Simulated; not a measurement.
# SF+ (quintet): one geometry, many settings

Aim: run SF+ (quintet) at one geometry under a spread of methods and options, and see what each costs and gives.

The runs use an electronic-structure code, Gaussian basis; the settings change from run to run.

14 further runs of the same task are left out: 5 that didn't finish, 9 set aside as unsound or not needed.

## Step 1: What is computed

The geometry is a PBE0/def2-TZVP stationary point (not a proven minimum) of the parent state, kept for this charge and spin.

2 atoms, charge 1, spin multiplicity 5.

Atoms are counted from 1 here; the program's logs count them from 0.

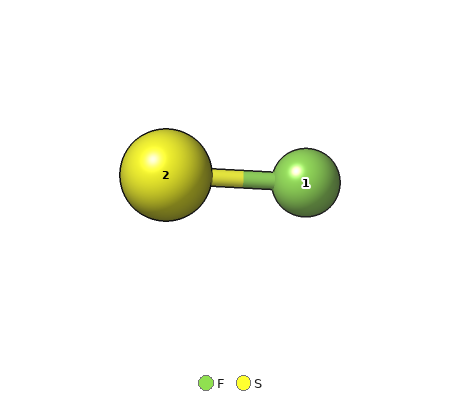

The geometry (fluorine green, sulfur yellow); atoms are numbered from 1 in the order of the file.

## Step 2: BCCD on UHF/def2-SVP

in.yaml reads:

```yaml
crystal:
  periodic: [false, false, false]
  atoms:
    - {symbol: F, position_ang: [0.000000, 0.000000, 0.000000]}
    - {symbol: S, position_ang: [0.000000, 0.000000, 1.504000]}
basis:
  gaussian: {orbitals: def2-SVP}
total_charge: 1
magnetization: {spin_polarized: true, initial_magnetization: 4}
correlation: {method: bccd, electrons: outside_noble_gas}
scf: {lower_state_search: off}
output: {forces: true}
```

Launch:

```console
> dft run in.yaml --threads 1 --pin off --events-out ev --progress --plain --max-ram 2393MiB
```

What it wrote, shortened:

```text
Functional definition: HF
  name "HF"
  cite "Fock, Z. Phys. 61, 126 (1930) doi:10.1007/BF01340294"
  parent pbe
[...]
286 factors; integrals over basis functions are off by at most 1.4e-3 eV
[...]
mean field -13497.95433611 eV, -496.0406726100 hartree, gradient 5.8e-6 eV, S^2 6.012920; 0 other end points of the search recorded, 0 dependent functions left out
6 core orbitals not correlated: weight in the atoms' cores, before any rotation towards them, 1.000 or more for the frozen orbitals, at most 0.000 for the correlated occupied ones
reference -13497.95433611 eV, -496.0406726100 hartree; 8, 4 occupied and 18, 22 virtual orbitals, 286 factors
second order -6.63076041 eV of doubles, -0.00000000 eV of singles
cycle   1  -6.85569832 eV  change   -2.2e-1 eV  update   7.4e-2
[...]
cycle  14  -7.09628479 eV  change    1.8e-8 eV  update   2.5e-7
[...]
Total energy: -13505.05062090 eV, -496.3014562659 hartree
Atom 0 at     0.000000     0.000000     0.000000 Å, force     0.000000    -0.000000   -15.502542 eV/Å
Atom 1 at     0.000000     0.000000     1.504000 Å, force     0.000000     0.000000    15.502542 eV/Å
Dipole moment:     0.000000    -0.000000     0.414371 e Å
Checks for a lower state left out: starts, cluster_reference, orbital_swaps, neighbouring_geometries, increment
```

Run time: 3.4 s. Hardware: 1 thread of Intel Xeon at 2.50GHz, shared host.

From the report: ⟨S²⟩ of the determinant 6.013 (pure quintet: 6.00); correlation -7.0963 eV; largest double amplitude 0.05.

## Step 3: MRCISD+Q(relaxed)(6,5)/cc-pVDZ

in.yaml reads:

```yaml
crystal:
  periodic: [false, false, false]
  atoms:
    - {symbol: F, position_ang: [0.000000, 0.000000, 0.000000]}
    - {symbol: S, position_ang: [0.000000, 0.000000, 1.504000]}
basis:
  gaussian: {orbitals: cc-pVDZ, fitting: {mean_field: def2-universal-jkfit}}
total_charge: 1
magnetization: {spin_polarized: false, initial_magnetization: 4}
correlation: {method: fic_mrcisd_q_relaxed, electrons: valence, active_space: {window: {electrons: 6, orbitals: 5}, states: [{multiplicity: 5, weights: [1, 1]}]}}
scf: {lower_state_search: off}
```

The command is unchanged.

What it wrote, shortened:

```text
Functional definition: HF
  name "HF"
  cite "Fock, Z. Phys. 61, 126 (1930) doi:10.1007/BF01340294"
  parent pbe
[...]
205 factors; integrals over basis functions are off by at most 1.9e-1 eV
[...]
mean field -13503.55916432 eV, -496.2466462477 hartree, gradient 1.0e-6 eV, S^2 6.000000; 0 other end points of the search recorded, 0 dependent functions left out
reference -13503.55916432 eV, -496.2466462477 hartree; 14, 10 occupied and 18, 22 virtual orbitals, 205 factors
state -13503.46940532 eV, -496.2433476654 hartree
state -13503.46940532 eV, -496.2433476654 hartree
contracted CI cycle   1: correlation 0.00000000 eV, 0.0000000000 hartree, residual 2.91e1 eV
contracted CI cycle   2: correlation -6.40725928 eV, -0.2354624356 hartree, residual 3.26e0 eV
contracted CI cycle   3: correlation -6.52313054 eV, -0.2397206260 hartree, residual 9.35e-1 eV
[...]
contracted CI cycle   3: correlation -6.52313054 eV, -0.2397206260 hartree, residual 9.35e-1 eV
contracted CI cycle   4: correlation -6.53279720 eV, -0.2400758690 hartree, residual 2.36e-1 eV
contracted CI cycle   5: correlation -6.53352086 eV, -0.2401024632 hartree, residual 6.85e-2 eV
contracted CI cycle   6: correlation -6.53357895 eV, -0.2401045978 hartree, residual 1.82e-2 eV
contracted CI cycle   7: correlation -6.53358474 eV, -0.2401048106 hartree, residual 7.99e-3 eV
contracted CI cycle   8: correlation -6.53358588 eV, -0.2401048526 hartree, residual 3.64e-3 eV
contracted CI cycle   9: correlation -6.53358611 eV, -0.2401048610 hartree, residual 1.40e-3 eV
state -13503.46940532 eV, -496.2433476654 hartree; corrected -13510.47284440 eV, -496.5007193044 hartree
state -13503.46940532 eV, -496.2433476654 hartree; corrected -13510.47284440 eV, -496.5007193044 hartree
Total energy: -13510.47284440 eV, -496.5007193044 hartree
Checks for a lower state left out: stability, starts, cluster_reference, orbital_swaps, neighbouring_geometries, increment
```

It took 2.6 s on 1 thread of Intel Xeon at 2.50GHz, shared host.

From the report: 2 determinants; active occupations (of the averaged states) 1.50, 1.50, 1.00, 1.00, 1.00.

## Step 4: CCSD on ROHF/def2-SVP

in.yaml reads:

```yaml
crystal:
  periodic: [false, false, false]
  atoms:
    - {symbol: F, position_ang: [0.000000, 0.000000, 0.000000]}
    - {symbol: S, position_ang: [0.000000, 0.000000, 1.504000]}
basis:
  gaussian: {orbitals: def2-SVP}
total_charge: 1
magnetization: {spin_polarized: false, initial_magnetization: 4}
correlation: {method: ccsd, electrons: valence, diis_vectors: 4}
accuracy: high
scf: {lower_state_search: full}
```

Same command.

What it wrote, shortened:

```text
Functional definition: HF
  name "HF"
  cite "Fock, Z. Phys. 61, 126 (1930) doi:10.1007/BF01340294"
  parent pbe
[...]
520 factors; integrals over basis functions are off by at most 3.9e-9 eV
[...]
mean field -13497.69614013 eV, -496.0311840826 hartree, gradient 3.3e-8 eV, S^2 6.000000; 13 other end points of the search recorded, 0 dependent functions left out
[...]
determinant -13497.69614013 eV, -496.0311840826 hartree, with singles and doubles -13505.07750004 eV, -496.3024440562 hartree
determinant -13497.58303784 eV, -496.0270276501 hartree, with singles and doubles -13504.38915434 eV, -496.2771478184 hartree
6 core orbitals not correlated: weight in the atoms' cores, before any rotation towards them, 1.000 or more for the frozen orbitals, at most 0.000 for the correlated occupied ones
reference -13497.69614013 eV, -496.0311840826 hartree; 8, 4 occupied and 18, 22 virtual orbitals, 520 factors
second order -6.82492861 eV of doubles, -0.17030543 eV of singles
cycle   1  -7.38088358 eV  change    4.8e-4 eV  update   6.9e-4
[...]
cycle  19  -7.38111293 eV  change  -7.0e-11 eV  update   1.4e-9
Total energy: -13505.07725305 eV, -496.3024349796 hartree
```

It took 6.5 s on 1 thread of Intel Xeon at 2.50GHz, shared host.

From the report: correlation -7.3811 eV; T1 0.025; largest double amplitude 0.05.

## Step 5: NEVPT4(SD)(4,6)/def2-SVP

Edit in.yaml of step 4 so:

```diff
@@ -9,4 +9,3 @@
 magnetization: {spin_polarized: false, initial_magnetization: 4}
-correlation: {method: ccsd, electrons: valence, diis_vectors: 4}
-accuracy: high
-scf: {lower_state_search: full}
+hamiltonian: {pseudopotentials: {relativity: none}}
+correlation: {method: fic_nevpt4_sd, electrons: outside_noble_gas, active_space: {window: {electrons: 4, orbitals: 6}}}
```

Launched as before.

What it wrote, shortened:

```text
Functional definition: HF
  name "HF"
  cite "Fock, Z. Phys. 61, 126 (1930) doi:10.1007/BF01340294"
  parent pbe
[...]
286 factors; integrals over basis functions are off by at most 1.4e-3 eV
[...]
mean field -13497.69600180 eV, -496.0311789990 hartree, gradient 1.4e-6 eV, S^2 6.000000; 8 other end points of the search recorded, 0 dependent functions left out
reference -13497.69600180 eV, -496.0311789990 hartree; 14, 10 occupied and 18, 22 virtual orbitals, 286 factors
state -13497.83256436 eV, -496.0361975807 hartree
state -13497.83256436 eV, -496.0361975807 hartree; corrected -13505.13354303 eV, -496.3045035980 hartree
state -13497.72106017 eV, -496.0320998773 hartree
state -13497.72106017 eV, -496.0320998773 hartree; corrected -13504.46413004 eV, -496.2799031245 hartree
state -13497.83256436 eV, -496.0361975807 hartree; corrected -13505.13354303 eV, -496.3045035980 hartree
Total energy: -13505.13354303 eV, -496.3045035980 hartree
```

It took 13 s on 1 thread of Intel Xeon at 2.50GHz, shared host.

From the report: 4 determinants; active occupations 1.00, 1.00, 1.00, 1.00, 0.00, 0.00.

## Step 6: HF/STO-3G

in.yaml reads:

```yaml
crystal:
  periodic: [false, false, false]
  atoms:
    - {symbol: F, position_ang: [0.000000, 0.000000, 0.000000]}
    - {symbol: S, position_ang: [0.000000, 0.000000, 1.504000]}
basis:
  gaussian: {orbitals: STO-3G}
total_charge: 1
magnetization: {spin_polarized: true, initial_magnetization: 4}
hamiltonian: {xc: hf, pseudopotentials: {relativity: scalar}}
output: {forces: true, orbitals: {seedname: orbitals}}
```

Launched as before.

What it wrote, shortened:

```text
Functional definition: HF
  name "HF"
  cite "Fock, Z. Phys. 61, 126 (1930) doi:10.1007/BF01340294"
  parent pbe
[...]
164 factors; integrals over basis functions are off by at most 1.4e-5 eV
[...]
mean field -13375.03046745 eV, -491.5233037574 hartree, gradient 5.4e-6 eV, S^2 6.000000; 3 other end points of the search recorded, 0 dependent functions left out
[...]
reference -13375.03046745 eV, -491.5233037574 hartree; 14, 10 occupied and 0, 4 virtual orbitals, 164 factors
Total energy: -13375.03046745 eV, -491.5233037574 hartree
Relativity: scalar
Atom 0 at     0.000000     0.000000     0.000000 Å, force    -0.000000    -0.000000   -33.430844 eV/Å
Atom 1 at     0.000000     0.000000     1.504000 Å, force     0.000000     0.000000    33.430844 eV/Å
Dipole moment:    -0.000000    -0.000000    -0.087973 e Å
```

Run time: 0.46 s. Hardware: 1 thread of Intel Xeon at 2.50GHz, shared host.

From the report: ⟨S²⟩ of the determinant 6.000 (pure quintet: 6.00).

## Step 7: BCCD(T) on ROHF/cc-pVDZ

in.yaml reads:

```yaml
crystal:
  periodic: [false, false, false]
  atoms:
    - {symbol: F, position_ang: [0.000000, 0.000000, 0.000000]}
    - {symbol: S, position_ang: [0.000000, 0.000000, 1.504000]}
basis:
  gaussian: {orbitals: cc-pVDZ, point_charges: [{charge: -0.50, position_ang: [2.939, 0.035, 0.761]}]}
total_charge: 1
magnetization: {spin_polarized: false, initial_magnetization: 4}
correlation: {method: bccd_t, electrons: outside_noble_gas}
accuracy: high
```

The command is unchanged.

What it wrote, shortened:

```text
Functional definition: HF
  name "HF"
  cite "Fock, Z. Phys. 61, 126 (1930) doi:10.1007/BF01340294"
  parent pbe
[...]
593 factors; integrals over basis functions are off by at most 3.0e-9 eV
[...]
mean field -13506.00483939 eV, -496.3365231488 hartree, gradient 3.3e-8 eV, S^2 6.000000; 17 other end points of the search recorded, 0 dependent functions left out
[...]
determinant -13506.00483939 eV, -496.3365231488 hartree, with singles and doubles -13512.87871438 eV, -496.5891333953 hartree
determinant -13505.95655836 eV, -496.3347488537 hartree, with singles and doubles -13513.36919191 eV, -496.6071581122 hartree
determinant -13505.92984123 eV, -496.3337670173 hartree, with singles and doubles -13512.78725990 eV, -496.5857725051 hartree
determinant -13505.85301784 eV, -496.3309438098 hartree, with singles and doubles -13513.25585082 eV, -496.6029929039 hartree
determinant -13506.00483939 eV, -496.3365231488 hartree, with singles and doubles -13512.84326798 eV, -496.5878307640 hartree
determinant -13505.95655836 eV, -496.3347488537 hartree, with singles and doubles -13513.36958597 eV, -496.6071725935 hartree
determinant -13505.85301784 eV, -496.3309438098 hartree, with singles and doubles -13513.36070297 eV, -496.6068461493 hartree
6 core orbitals not correlated: weight in the atoms' cores, before any rotation towards them, 1.000 or more for the frozen orbitals, at most 0.000 for the correlated occupied ones
reference -13505.95655836 eV, -496.3347488537 hartree; 8, 4 occupied and 18, 22 virtual orbitals, 593 factors
second order -6.83347142 eV of doubles, -0.17205808 eV of singles
cycle   1  -7.38712815 eV  change    2.6e-2 eV  update   1.4e-2
[...]
cycle  26  -7.38679018 eV  change  -5.2e-10 eV  update  8.0e-10
perturbative correction -0.18834588 eV, -0.0069215833 hartree
Total energy: -13513.53169442 eV, -496.6131299691 hartree
```

Wall time 15 s (1 thread of Intel Xeon at 2.50GHz, shared host).

From the report: correlation -7.5751 eV; largest double amplitude 0.05.

## Step 8: NEVPT4(SD)(4,5)/cc-pVDZ

in.yaml reads:

```yaml
crystal:
  periodic: [false, false, false]
  atoms:
    - {symbol: F, position_ang: [0.000000, 0.000000, 0.000000]}
    - {symbol: S, position_ang: [0.000000, 0.000000, 1.504000]}
basis:
  gaussian: {orbitals: cc-pVDZ}
total_charge: 1
magnetization: {spin_polarized: false, initial_magnetization: 4}
correlation: {method: fic_nevpt4_sd, electrons: valence, active_space: {window: {electrons: 4, orbitals: 5}, states: [{multiplicity: 5, weights: [0.5, 0.5]}]}}
scf: {lower_state_search: light}
```

Launched as before.

What it wrote, shortened:

```text
Functional definition: HF
  name "HF"
  cite "Fock, Z. Phys. 61, 126 (1930) doi:10.1007/BF01340294"
  parent pbe
[...]
559 factors; integrals over basis functions are off by at most 1.8e-7 eV
[...]
mean field -13503.56079498 eV, -496.2467061731 hartree, gradient 3.1e-6 eV, S^2 6.000000; 8 other end points of the search recorded, 0 dependent functions left out
reference -13503.56079498 eV, -496.2467061731 hartree; 14, 10 occupied and 18, 22 virtual orbitals, 559 factors
state -13503.44334025 eV, -496.2423897916 hartree
state -13489.25860321 eV, -495.7211103201 hartree
state -13503.44334025 eV, -496.2423897916 hartree; corrected -13510.47345518 eV, -496.5007417501 hartree
state -13489.25860321 eV, -495.7211103201 hartree; corrected -13496.77325837 eV, -495.9972688036 hartree
state -13503.27004404 eV, -496.2360212733 hartree
state -13489.19676873 eV, -495.7188379450 hartree
state -13503.27004404 eV, -496.2360212733 hartree; corrected -13510.97473275 eV, -496.5191633611 hartree
state -13489.19676873 eV, -495.7188379450 hartree; corrected -13496.22498877 eV, -495.9771202676 hartree
state -13503.44334025 eV, -496.2423897916 hartree; corrected -13510.47345518 eV, -496.5007417501 hartree
state -13489.25860321 eV, -495.7211103201 hartree; corrected -13496.77325837 eV, -495.9972688036 hartree
[...]
Total energy: -13503.62335678 eV, -496.2490052768 hartree
```

It took 16 s on 1 thread of Intel Xeon at 2.50GHz, shared host.

From the report: 2 determinants; active occupations (of the averaged states) 1.00, 1.00, 1.00, 0.50, 0.50.

## Step 9: CISD/cc-pVDZ

in.yaml reads:

```yaml
crystal:
  periodic: [false, false, false]
  atoms:
    - {symbol: F, position_ang: [0.000000, 0.000000, 0.000000]}
    - {symbol: S, position_ang: [0.000000, 0.000000, 1.504000]}
basis:
  gaussian: {orbitals: cc-pVDZ}
total_charge: 1
magnetization: {spin_polarized: false, initial_magnetization: 4}
correlation: {active_space: {ras: {orbitals: [4, 4, 18], electrons: 12, max_holes: 2, max_particles: 2}, fixed_orbitals: true}}
scf: {lower_state_search: full}
output: {forces: true}
```

The command is unchanged.

What it wrote, shortened:

```text
Functional definition: HF
  name "HF"
  cite "Fock, Z. Phys. 61, 126 (1930) doi:10.1007/BF01340294"
  parent pbe
[...]
321 factors; integrals over basis functions are off by at most 8.7e-4 eV
[...]
mean field -13503.56062471 eV, -496.2466999159 hartree, gradient 3.0e-6 eV, S^2 6.000000; 13 other end points of the search recorded, 0 dependent functions left out
reference -13503.56062471 eV, -496.2466999159 hartree; 14, 10 occupied and 18, 22 virtual orbitals, 321 factors
state -13510.63339231 eV, -496.5066193311 hartree
[...]
Total energy: -13510.63339231 eV, -496.5066193311 hartree
Atom 0 at     0.000000     0.000000     0.000000 Å, force     0.000000     0.000000   -16.481258 eV/Å
Atom 1 at     0.000000     0.000000     1.504000 Å, force    -0.000000    -0.000000    16.481258 eV/Å
Dipole moment:    -0.000000     0.000000     0.401120 e Å
```

It took 25 s on 1 thread of Intel Xeon at 2.50GHz, shared host.

From the report: 35,122 determinants.

## Step 10: BCCD(T) on ROHF/def2-mTZVP

in.yaml reads:

```yaml
crystal:
  periodic: [false, false, false]
  atoms:
    - {symbol: F, position_ang: [0.000000, 0.000000, 0.000000]}
    - {symbol: S, position_ang: [0.000000, 0.000000, 1.504000]}
basis:
  gaussian: {orbitals: def2-mTZVP}
total_charge: 1
magnetization: {spin_polarized: false, initial_magnetization: 4}
correlation: {method: bccd_t, electrons: valence}
output: {forces: true}
```

Same command.

What it wrote, shortened:

```text
Functional definition: HF
  name "HF"
  cite "Fock, Z. Phys. 61, 126 (1930) doi:10.1007/BF01340294"
  parent pbe
[...]
340 factors; integrals over basis functions are off by at most 1.2e-3 eV
[...]
mean field -13504.95147076 eV, -496.2978125655 hartree, gradient 1.6e-6 eV, S^2 6.000000; 6 other end points of the search recorded, 0 dependent functions left out
[...]
determinant -13504.95147076 eV, -496.2978125655 hartree, with singles and doubles -13512.54124733 eV, -496.5767317100 hartree
determinant -13504.91118333 eV, -496.2963320298 hartree, with singles and doubles -13511.89295112 eV, -496.5529072637 hartree
6 core orbitals not correlated: weight in the atoms' cores, before any rotation towards them, 1.000 or more for the frozen orbitals, at most 0.000 for the correlated occupied ones
reference -13504.95147076 eV, -496.2978125655 hartree; 8, 4 occupied and 27, 31 virtual orbitals, 340 factors
second order -7.09283578 eV of doubles, -0.16770273 eV of singles
cycle   1  -7.55848902 eV  change    3.1e-2 eV  update   1.6e-2
[...]
cycle  12  -7.55676120 eV  change    1.9e-7 eV  update   2.8e-7
perturbative correction -0.25067362 eV, -0.0092120857 hartree
[...]
Total energy: -13512.75890558 eV, -496.5847305033 hartree
Atom 0 at     0.000000     0.000000     0.000000 Å, force     0.000000    -0.000000   -14.856389 eV/Å
Atom 1 at     0.000000     0.000000     1.504000 Å, force     0.000000    -0.000000    14.856389 eV/Å
Dipole moment:     0.000000     0.000000     0.379823 e Å
```

Run time: 12 s. Hardware: 1 thread of Intel Xeon at 2.50GHz, shared host.

From the report: correlation -7.8074 eV; largest double amplitude 0.05.

## Step 11: The runs in one table

Where basis and cores are those of an earlier UCCSDT(Q)/cc-pVDZ run (-13511.1769 eV), and the state is the same kind, the miss against it is given.

| level | correlated | functions | energy (eV) | from UCCSDT(Q) (meV) | time |
| --- | --- | --- | --- | --- | --- |
| BCCD on UHF/def2-SVP | outside noble gas | 32 | -13505.0506 |  | 3.4 s |
| MRCISD+Q(relaxed)(6,5)/cc-pVDZ (mean of several states) | valence | 32 | -13510.4728 |  | 2.6 s |
| CCSD on ROHF/def2-SVP | valence | 32 | -13505.0773 |  | 6.5 s |
| NEVPT4(SD)(4,6)/def2-SVP | outside noble gas | 32 | -13505.1335 |  | 13 s |
| HF/STO-3G (relativity set) |  | 14 | -13375.0305 |  | 0.46 s |
| BCCD(T) on ROHF/cc-pVDZ (beside a point charge) | outside noble gas | 32 | -13513.5317 |  | 15 s |
| NEVPT4(SD)(4,5)/cc-pVDZ (mean of several states) | valence | 32 | -13503.6234 |  | 16 s |
| CISD/cc-pVDZ | outside noble gas | 32 | -13510.6334 | 543.5 | 25 s |
| BCCD(T) on ROHF/def2-mTZVP | valence | 41 | -13512.7589 |  | 12 s |

## Step 12: Outcome

```
quantity                               value
    runs                                   9
quickest  HF/STO-3G (relativity set), 0.46 s
 slowest                  CISD/cc-pVDZ, 25 s
```

Total energies in different bases, with other cores or another treatment of relativity can't be set against each other. CISD/cc-pVDZ took 53 times as long as HF/STO-3G (relativity set); the jobs differ in more than the method.
